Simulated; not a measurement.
# Single-point calculation of In2O3

In2O3 (R-3c, 10 atoms in the cell), computed with DFT, PBE, plane waves, PAW, no spin polarisation.

The structure derives from an entry of the Crystallography Open Database.

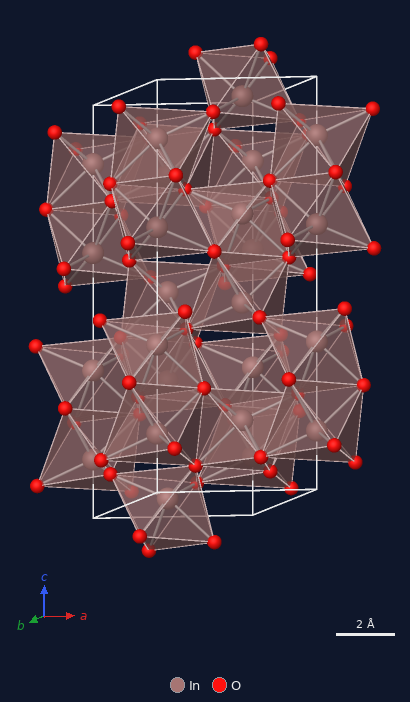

The structure (polyhedral view of the cell 3 times as large as that of the calculation, set on its symmetry axes, seen at an oblique angle; polyhedra are completed across the faces of the cell).

## Input file
```yaml
crystal:
  lattice:
    - [2.7817248708, 1.606029603, 4.8382429057]
    - [-2.7817248708, 1.606029603, 4.8382429057]
    - [0.0, -3.2120592059, 4.8382429057]
  atoms:
    - { symbol: In, position: [0.3578405971, 0.3578405971, 0.3578405971] }
    - { symbol: In, position: [0.1421594029, 0.1421594029, 0.1421594029] }
    - { symbol: In, position: [0.6421594029, 0.6421594029, 0.6421594029] }
    - { symbol: In, position: [0.8578405971, 0.8578405971, 0.8578405971] }
    - { symbol: O, position: [0.5424967293, 0.9575032707, 0.25] }
    - { symbol: O, position: [0.25, 0.5424967293, 0.9575032707] }
    - { symbol: O, position: [0.9575032707, 0.25, 0.5424967293] }
    - { symbol: O, position: [0.4575032707, 0.0424967293, 0.75] }
    - { symbol: O, position: [0.75, 0.4575032707, 0.0424967293] }
    - { symbol: O, position: [0.0424967293, 0.75, 0.4575032707] }
basis:
  ecutwfc: 240.0
kpoints:
  mp_grid: { grid: [6, 6, 6] }
  band_path:
    path:
      - [[0.0, 0.0, 0.0], [0.5, 0.5, 0.5], [0.7598751, 0.2401249, 0.5]]
      - [[0.5, -0.2401249, 0.2401249], [0.5, 0.0, 0.0], [0.0, 0.0, 0.0], [0.37006245, -0.37006245, 0.0]]
      - [[0.62993755, 0.0, 0.37006245], [0.5, 0.0, 0.5], [0.0, 0.0, 0.0]]
    npoints: 14
hamiltonian:
  xc: pbe
scf:
  occupations: { method: fixed }
  n_extra_bands: 25
output:
  forces: true
  stress: true
  eigenvalues: true
  populations: true
  dos: { projected: true, de: 0.02, nscf_kmesh: { grid: [9, 9, 9] } }
  bader: true
  write_density: true
  write_potential: true
  elf: true
  volumetric_format: npy
```

Hardware: 1 thread of AMD EPYC (Zen 3), 176 GiB of memory available, shared host.

Run as:
```bash
dft run input.yaml --threads 1 --pin off --max-ram 2560MiB --backend cpu --events-out ev --progress --plain --runs-dir out
```

## Log
```
Warning: basis.ecutwfc = 240 eV is below the records' recommended 420 eV, and the density's cutoff is lower with it unless basis.ecutrho_ratio is high enough to keep the records' density cutoff: compare with a run at a higher cutoff
scf.n_extra_bands = 25 over 44 filled bands (N_el = 88.0): the run solves 69 bands
Engine: dft, x86_64-unknown-linux-gnu
Pseudopotentials: kind: paw
Pseudopotential: In, paw, valence charge 13, recommended cutoff 420 eV (normal), In.paw
Pseudopotential: O, paw, valence charge 6, recommended cutoff 420 eV (normal), O.paw
Functional definition: PBE
  parameter kappa = 0.804
  parameter beta = 0.06672455060314922
  exchange = pbe_x(kappa = kappa, mu = beta*pi^2/3)
  correlation = pbe_c(beta = beta)
Crystal: 10 atoms, lattice volume = 129.690 Å³
Basis set: ecut = 240 eV, 1099 PW (Γ), exchange–correlation on 60×60×60 points (8 copies of the dense FFT grid, shifted against one another)
Bands: 69, of which v1, the nominal top of the filled ones, is band 44 counted from 1 (43 counted from 0)
Symmetry: 12 space group operations
Space group: R-3c (ITA 167), of the structure as read, at distance tolerance 5.1e-5 Å
k-points: 32 of 216
Non-local potential: In, projectors of the file, l = 0: 2, l = 1: 2, l = 2: 2, l = 3: 2
Non-local potential: O, projectors of the file, l = 0: 2, l = 1: 2, l = 2: 1
PAW form: soft (Blöchl's): semilocal exchange-correlation on the pseudo side does not see the compensation charge
PAW one-centre angular grid: In, 590 points (default); XC on 64 Gauss nodes
PAW one-centre angular grid: O, 110 points (default); XC on 64 Gauss nodes
Initial density: superposition of atomic densities (neutral atoms: chi_scale 0, normalization atom), corrected by the library's trained network
Initial wavefunctions: pseudopotential atomic-orbital guess
Functional: x = pbe(κ = 0.804, μ = 0.2195149727645171), c = pbe(β = 0.06672455060314922)
SCF iter   1: F=—  HF=-25777.632533 eV  |F-HF|=—  |Δ(HF+E_count)|=         —  Δρ=6.70e-2  dr2=2.13e0  ethr=1.77e-3  ⟨swp⟩=4.8  Hψ=8054  notcnv=0  defer=722
preconditioner: auto → Resta (q_TF=auto, 2.558 Å⁻¹)  ε∞=3.3  [insulator: Δε(μ)=0.587 eV  Ē_g=20.095 eV  n_scr=32 (ndim 8)  ℏωp=30.6 eV  f_vac=0.022  ε∞_Penn≈3.3]
SCF iter   2: F=—  HF=-25776.997177 eV  |F-HF|=—  |Δ(HF+E_count)|=   6.35e-1  Δρ=2.22e-2  dr2=1.97e-1  ethr=1.77e-3  ⟨swp⟩=2.0  Hψ=4060  notcnv=0  defer=699
SCF iter   3: F=—  HF=-25777.000352 eV  |F-HF|=—  |Δ(HF+E_count)|=   3.17e-3  Δρ=1.08e-2  dr2=3.26e-2  ethr=2.24e-4  ⟨swp⟩=3.0  Hψ=2805  notcnv=0  defer=735
SCF iter   4: F=—  HF=-25777.012575 eV  |F-HF|=—  |Δ(HF+E_count)|=   1.22e-2  Δρ=3.65e-3  dr2=5.30e-3  ethr=3.70e-5  ⟨swp⟩=2.2  Hψ=1770  notcnv=0  defer=736
SCF iter   5: F=—  HF=-25777.013300 eV  |F-HF|=—  |Δ(HF+E_count)|=   7.26e-4  Δρ=5.78e-4  dr2=1.30e-4  ethr=6.03e-6  ⟨swp⟩=3.0  Hψ=2834  notcnv=0  defer=736
SCF iter   6: F=—  HF=-25777.013328 eV  |F-HF|=—  |Δ(HF+E_count)|=   2.71e-5  Δρ=4.69e-5  dr2=7.22e-7  ethr=1.48e-7  ⟨swp⟩=3.0  Hψ=3170  notcnv=0  defer=654
SCF iter   7: F=—  HF=-25777.013371 eV  |F-HF|=—  |Δ(HF+E_count)|=   4.34e-5  Δρ=2.39e-6  dr2=5.60e-9  ethr=1.14e-10  ⟨swp⟩=16.0  Hψ=18353  notcnv=0
SCF iter   8: F=-25777.013371 eV  HF=-25777.013371 eV  |F-HF|=2.44e-10  |Δ(HF+E_count)|=   4.73e-9  Δρ=4.12e-7  dr2=2.21e-10  ethr=6.37e-12  ⟨swp⟩=4.2  Hψ=8666  notcnv=0
SCF 1 converged in 8 iterations: F = -25777.013371 eV  dr2 = 2.21e-10
  greatest PAW one-centre occupation: 1.015 electrons in one spin orbital (limit 2), on the In atom at site 3 (counted from 0), in its partial waves of l = 2
NSCF: frozen V_eff on 101 k-points
NSCF: frozen V_eff on 85 k-points
SCF converged after 8 iterations
Free energy (F): -25777.013371 eV
Harris-Foulkes:  -25777.013371 eV  (|F-HF|=2.44e-10)
Internal energy: -25777.013371 eV  (E = F + TS)
E sigma→0 (E₀):  -25777.013371 eV
Fermi energy:    8.609721 eV
--- Per-component energies (eV) ---
  E_band       = -8.581757
  E_kinetic    = 2121.321697
  E_local      = -5919.952352  (includes V_loc(G=0)·N_el)
  E_nonlocal   = 1682.677665
  E_hartree    = 2262.093300
  E_xc         = -1321.265023
  E_vxc        = -984.866478  (∫ρ·V_xc dr)
  E_paw        = -17559.334254  (= ΣΔE_a)
  E_vpaw       = -1432.025557  (= ΣTr[D̂ρ^β])
  E_aug_tail   = 0.076904  (compensation charges beyond the density's cutoff)
  E_ewald      = -7042.631309
  E_smearing   = -0.000000  (= −TS)
  E_closure    = -0.000000  (closes the sum)
  Σ components = -25777.013371   (vs F -25777.013371, Δ=0.00e0)
--- Forces (eV/Å), atoms counted from 1 ---
  atom   1  In     0.00000000     0.00000000     0.00099102
  atom   2  In     0.00000000    -0.00000000    -0.00099102
  atom   3  In    -0.00000000    -0.00000000    -0.00099102
  atom   4  In    -0.00000000     0.00000000     0.00099102
  atom   5  O      0.00010266     0.00000000     0.00000000
  atom   6  O     -0.00005133     0.00008890    -0.00000000
  atom   7  O     -0.00005133    -0.00008890     0.00000000
  atom   8  O     -0.00010266     0.00000000     0.00000000
  atom   9  O      0.00005133    -0.00008890     0.00000000
  atom  10  O      0.00005133     0.00008890    -0.00000000
  max |Σ_I F_I| component: 3.48e-18 eV/Å
--- Stress (GPa, compression-positive) ---
       -0.005951       0.000000       0.000000
        0.000000      -0.005951       0.000000
        0.000000       0.000000       0.001582
  P = ⅓ Tr σ = -0.0034 GPa (-0.034 kbar)
--- Band table (eV; the first three rows and the last of 32) ---
  k-point 0: bands = ["-9.2392", "-8.4004", "-8.4004", "-8.2313", "-8.2313", "-8.1515", "-3.9664", "-3.9664", "-3.8831", "-3.8831", "-3.8277", "-3.7555", "-3.7253", "-3.7253", "-3.6811", "-3.6811", "-3.6366", "-3.6366", "-3.5616", "-3.5616", "-3.5555", "-3.5520", "-3.2576", "-3.2576", "-2.6665", "-2.6665", "3.1085", "3.3386", "4.6955", "4.6955", "5.4361", "5.7744", "5.9452", "5.9452", "6.2597", "7.8379", "7.8379", "8.1106", "8.2299", "8.2299", "8.3472", "8.3472", "8.5445", "8.5445", "9.4709", "13.8539", "14.6514", "15.5709", "17.7683", "17.7683", "17.9173", "18.1243", "18.3518", "18.3518", "18.9898", "19.3394", "19.3394", "20.7478", "20.7478", "21.0893", "23.0055", "23.0055", "24.2933", "25.9240", "26.0036", "26.3803", "26.5203", "26.5203", "27.1416"]
  k-point 1: bands = ["-9.1692", "-8.3919", "-8.3836", "-8.2933", "-8.2404", "-8.1728", "-3.9630", "-3.9293", "-3.8693", "-3.8669", "-3.8342", "-3.7436", "-3.7047", "-3.7026", "-3.6878", "-3.6838", "-3.6393", "-3.6372", "-3.5874", "-3.5648", "-3.5379", "-3.4768", "-3.2713", "-3.2280", "-2.7439", "-2.6785", "3.2259", "3.3958", "4.3777", "5.0210", "5.2244", "5.8469", "6.2299", "6.4076", "6.6575", "7.0208", "7.7263", "7.7596", "8.0796", "8.1263", "8.3461", "8.3698", "8.4389", "8.5711", "10.4284", "14.1972", "14.5120", "15.2860", "16.7781", "17.3329", "18.1297", "18.1781", "18.9289", "18.9443", "19.1991", "19.3323", "19.3880", "20.8298", "20.9650", "21.0871", "22.4146", "23.1610", "24.2802", "24.9457", "25.3428", "25.4587", "26.1121", "26.6784", "27.3559"]
  k-point 2: bands = ["-8.9801", "-8.4783", "-8.3695", "-8.3456", "-8.2794", "-8.2241", "-3.9624", "-3.9167", "-3.8738", "-3.8491", "-3.8172", "-3.7747", "-3.7372", "-3.7369", "-3.7011", "-3.6970", "-3.6512", "-3.6411", "-3.6272", "-3.5556", "-3.5376", "-3.4085", "-3.2655", "-3.2062", "-2.9443", "-2.8055", "3.4376", "3.6450", "3.9378", "5.0319", "5.5662", "5.9285", "6.0903", "6.6511", "6.9668", "7.0759", "7.3875", "7.3901", "7.8895", "7.9710", "8.0330", "8.0895", "8.4880", "8.6014", "11.8649", "14.2674", "14.3604", "14.5898", "16.3379", "16.9290", "17.8371", "18.3744", "18.6360", "18.8324", "19.2917", "19.8336", "20.3061", "20.7304", "20.9220", "21.9603", "22.3664", "23.0992", "23.2673", "23.9387", "24.4656", "24.7540", "25.4835", "26.1161", "27.1284"]
  k-point 31: bands = ["-8.7249", "-8.7249", "-8.3161", "-8.3161", "-8.3161", "-8.3161", "-3.9009", "-3.9009", "-3.8676", "-3.8676", "-3.8676", "-3.8676", "-3.7542", "-3.7542", "-3.7542", "-3.7542", "-3.5547", "-3.5547", "-3.5547", "-3.5547", "-3.4586", "-3.4586", "-3.0395", "-3.0395", "-3.0395", "-3.0395", "3.7324", "3.7324", "4.9943", "4.9943", "5.7652", "5.7652", "5.7652", "5.7652", "6.7666", "6.7666", "7.5352", "7.5352", "7.5352", "7.5352", "8.3845", "8.3845", "8.3845", "8.3845", "12.7201", "12.7201", "15.4806", "15.4806", "16.8111", "16.8111", "18.2270", "18.2270", "18.2270", "18.2270", "20.3706", "20.3706", "20.3706", "20.3706", "20.5890", "20.5890", "22.6605", "22.6605", "24.2527", "24.2527", "24.2527", "24.2527", "26.5399", "26.5399", "26.5399"]
--- Löwdin populations: 10 sites ---
  site symbol       q [e]
     0     In     11.7972
     1     In     11.7972
     2     In     11.7972
     3     In     11.7972
     4      O      6.7643
     5      O      6.7643
     6      O      6.7643
     7      O      6.7643
     8      O      6.7643
     9      O      6.7643
  spilling = 0.002561 (of n_electrons = 88.000000)
--- Bader charges: 10 sites ---
  site symbol  charge [e]  shift [e]
     0     In      1.7719     0.0007
     1     In      1.7719     0.0007
     2     In      1.7719     0.0007
     3     In      1.7719     0.0007
     4      O     -1.1813     0.0005
     5      O     -1.1813     0.0005
     6      O     -1.1813     0.0005
     7      O     -1.1813     0.0005
     8      O     -1.1813     0.0005
     9      O     -1.1813     0.0005
  estimated error of the sums over rays = 4.1e-4 e
```

## File bader_charges.tsv
```
# site	symbol	x_ang	y_ang	z_ang	partial_charge_e	electrons	volume_ang3	relative_density_drop	shared_charge_e	partial_wave_shift_e
# quadrature_error_electrons = 4.1e-4
0	In	0.0000	0.0000	5.1940	1.77189	47.22811	12.63	-	1.77189	0.00074
1	In	0.0000	0.0000	2.0634	1.77189	47.22811	12.63	-	1.77189	0.00074
2	In	0.0000	0.0000	9.3208	1.77192	47.22808	12.63	-	1.77192	0.00074
3	In	0.0000	0.0000	12.4513	1.77194	47.22806	12.63	-	1.77194	0.00074
4	O	-1.1544	1.6060	8.4669	-1.18128	9.18128	13.19	-	-1.18128	0.00050
5	O	-0.8136	-1.8028	8.4669	-1.18128	9.18128	13.19	-	-1.18128	0.00050
6	O	1.9681	0.1968	8.4669	-1.18127	9.18127	13.19	-	-1.18127	0.00050
7	O	1.1544	-1.6060	6.0478	-1.18127	9.18127	13.19	-	-1.18127	0.00050
8	O	0.8136	1.8028	6.0478	-1.18127	9.18127	13.19	-	-1.18127	0.00050
9	O	-1.9681	-0.1968	6.0478	-1.18127	9.18127	13.19	-	-1.18127	0.00050
```

## Results in brief

- outcome: converged
- space group (tolerance 0.01 Å): R-3c (167)
- electrons treated: 88
- free energy: −25777.0134 eV
- Fermi energy: 8.610 eV
- gap on the k-point mesh: 0.86 eV
- gap on the band path: 0.86 eV
- pressure: 0.00 GPa
- largest force (length of the vector): 0.001 eV/Å
- wall time: 3 min
- peak memory: 0.52 GiB

These settings are looser than, or depart from, a standard set-up, so the numbers are not reference values for this system. Warnings of the run: the cutoff is below the recommended one.
